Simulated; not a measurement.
# Glassy 91GeO2-6Al2O3-3Sc2O3 (mol %) (102 atoms) under strain: runs compared

Aim: relax glassy 91GeO2-6Al2O3-3Sc2O3 (mol %) (102 atoms), then change its volume and shape to read moduli from the stress.

Computed with an electronic-structure code: Kohn-Sham DFT, PBE, PAW (set soft_1), plane waves.

## (1) The cell as built

The cell holds 102 atoms: 29 Ge, 4 Al, 2 Sc and 67 O. Cell: a = 11.376 Å, b = 11.376 Å, c = 11.376 Å, α = 90.0°, β = 90.0°, γ = 90.0°. 102 atoms (29 Ge, 4 Al, 2 Sc, 67 O) placed at random at 3.62 g/cm³, melted at 4000 K for 10 ps at fixed volume with the Morse and Coulomb pair potential with partial charges (Pedone, Malavasi, Menziani, Cormack and Segre, J. Phys. Chem. B 110, 11780 (2006)). Quenched from 2500 K to 300 K at 50 K/ps and fixed volume, held 10 ps at zero pressure.

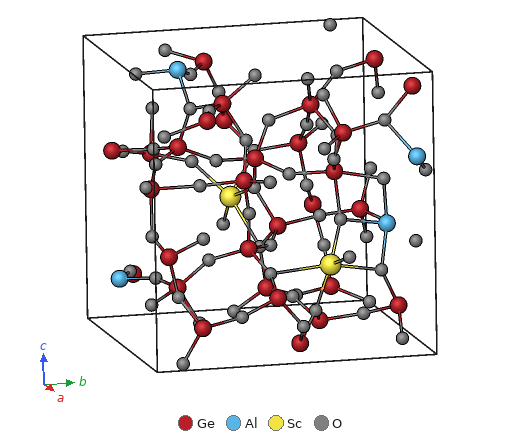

The cell as built. Bonds to atoms that aren't drawn are left out. Some periodic images of atoms are drawn too.

What the set-up can't give: The quench rate of 50 K/ps far exceeds what a furnace or splat quench reaches, so expect more defects and frozen-in strain than in a real sample. The starting topology of bonds comes from the classical model, and needn't be the one that DFT or experiment would give. The Brillouin zone is sampled at Γ only.

## (2) The reference run

The reference is a single point at the end of the relaxation.

Every strained cell starts from the geometry of this run, and its atoms are relaxed with the cell held.

Its input, with most atom lines left out:

```yaml
crystal:
  lattice:
    - [11.09318, -0.11165, -0.2671]
    - [-0.11165, 11.23687, -0.20307]
    - [-0.2671, -0.20307, 11.45866]
  atoms:
    - { symbol: Ge, position: [0.34581, 0.94789, 0.92317] }
    - { symbol: Ge, position: [0.14277, 0.82719, 0.09565] }
    - { symbol: Ge, position: [0.17263, 0.73554, 0.59618] }
    - { symbol: Ge, position: [0.77926, 0.5686, 0.0141] }
    - { symbol: Ge, position: [0.03141, 0.80466, 0.35632] }
    - { symbol: Ge, position: [0.92771, 0.44345, 0.21094] }
    - { symbol: Ge, position: [0.45588, 0.48695, 0.61133] }
    [... atom lines 8 to 102 left out ...]
kpoints:
  mp_grid: { grid: [1, 1, 1] }
hamiltonian:
  xc: pbe
  pseudopotentials: { kind: paw, paw: { folder: soft_1 } }
scf:
  occupations: { method: gaussian, width: 0.025 }
output:
  forces: true
  stress: true
  populations: true
  dos:
    method: { smearing: { sigma: 0.1 } }
    de: 0.1
    projected: { site_lists: { Al: [Al], Ge: [Ge], O: [O], Sc: [Sc] } }
  eigenvalues: true
  write_density: true
  write_potential: true
  volumetric_format: npy
  elf: true
```

- free energy per atom: -1656.8960 eV/atom
- r.m.s. force component: 0.00453 eV/Å
- pressure: 0.01389 GPa

Filled and empty levels are parted by 2.21 eV (at Γ alone); a semilocal functional tends to put such gaps too low. In a disordered cell it changes from sample to sample, and tail or defect levels can set it.

## (3) The runs

Each row is one run, on 4 threads of Intel Xeon Platinum 8375C at 2.90GHz (Ice Lake), shared host. The free energy is the program's total, comparable only between runs with the same functional, potentials and atoms.

```tsv
run	atoms	outcome	ionic steps, all passes	free energy (eV)	time	host memory (GiB)
Single point at the start	102	converged	-	-168989.288	16 s	2.5
Cell and atoms relaxed	102	converged	27	-169003.396	6.1 min	2.6
Single point at the relaxed geometry	102	converged	-	-169003.396	25 s	2.5
Volume -3 %	102	converged	8	-169003.153	1.9 min	2.5
Volume +3 %	102	converged	14	-169003.226	3.6 min	2.6
Volume -6 %	102	converged	13	-169002.435	3.2 min	2.5
Volume +6 %	102	converged	16	-169002.705	4.4 min	2.7
Volume -10 %	102	converged	14	-169000.570	3.4 min	2.3
Stretched by 1 % along x	102	converged	6	-169003.354	96 s	2.6
Compressed by 1 % along x	102	converged	4	-169003.348	62 s	2.5
Sheared by 2 % in xy	102	converged	5	-169003.333	75 s	2.6
```

In some runs the program notes that the SCF threshold is loose for the stress.

## (4) Pressure against volume

Atoms are relaxed at each volume, in the scaled cell.

```tsv
volume change (%)	volume (Å³/atom)	energy change (meV/atom)	pressure (GPa)	largest move on relaxing (Å)	bonds	gap (eV)
-10	12.591	27.71	6.72	0.58	154	2.62
-6	13.150	9.42	3.74	0.37	153	2.51
-3	13.570	2.38	1.80	0.14	152	2.36
+0	13.990	0.00	0.01	-	151	2.21
+3	14.409	1.66	-1.19	0.55	150	2.14
+6	14.829	6.78	-2.70	0.82	149	2.01
```

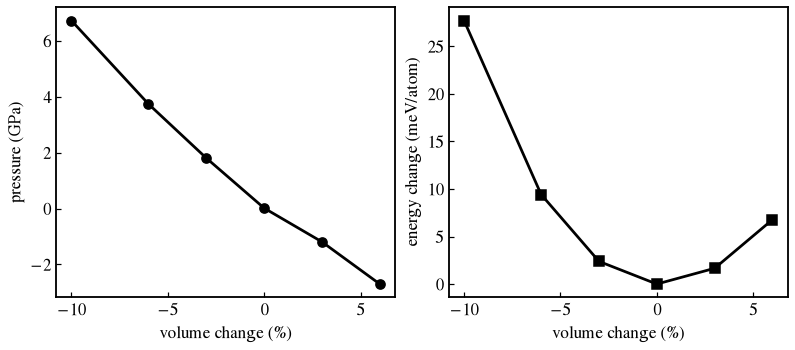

Pressure and energy against volume.

## (5) Uniaxial strain and shear

Stress (GPa, compression positive) less that of the relaxed cell, atoms relaxed:

```tsv
strain	xx	yy	zz	xy	energy change (meV/atom)
stretched by 1 % along x	-0.967	-0.417	-0.345	0.037	0.41
compressed by 1 % along x	1.016	0.499	0.465	-0.036	0.47
sheared by 2 % in xy	0.034	0.063	0.079	-0.691	0.62
```

## (6) Outcome

The bulk modulus, from the slope of pressure against ln V over the three points nearest the relaxed volume, is 50.0 GPa; between neighbouring points the slope runs 69, 62, 59, 41 and 53 GPa from the smallest volume up, without a steady fall, so no pressure derivative is given. The count of bonds runs from 149 to 154 over the series, so at some points contacts cross the cutoffs. At -10 %, +3 % and +6 % some atom moved by over 0.5 Å on relaxing, so those points may sit in another local minimum. The gap goes from 2.62 eV at the smallest volume to 2.01 eV at the largest, -3.8 eV per unit of ln V by a straight line, on the run's k-points. In the Cartesian axes of the cell, finite differences give C11 = 99.1, C12 = 45.8, C13 = 40.5 and C66 = 34.5 GPa (the shear of 2 % is the engineering strain, εxy = 0.01). The mean of C11, C12 and C13, which equals the bulk modulus in a cubic or isotropic solid, is 61.8 GPa: it lies 24 % over the bulk modulus from the volumes. For an isotropic solid C66 would equal (C11 − C12)/2 = 26.7 GPa; so small a sample needn't be isotropic, and C66 rests on one shear. With the bulk modulus and C66 as K and G, Young's modulus would be about 84 GPa and Poisson's ratio 0.22.

**Limits.** Strains are finite and relaxations stop at the force tolerance of the input, which can leave moduli too stiff; they are those of a static cell at zero temperature. Volumes are changed with the cell's shape held, so in an anisotropic solid the modulus lies over the one under free hydrostatic load. The program notes that the SCF threshold of the relaxations is loose for the stress.

The DFT runs together took 27 min of wall time.

[Logs are printed without paths, hosts, clocks, repeated set-up lines and the standing remarks that a program may print on its own settings, such as how far it seeks lower states.]

[Hosts, paths, dates, database ids (printed as entryN), source tags and the programs' standing remarks are cut or masked in the printed files.]
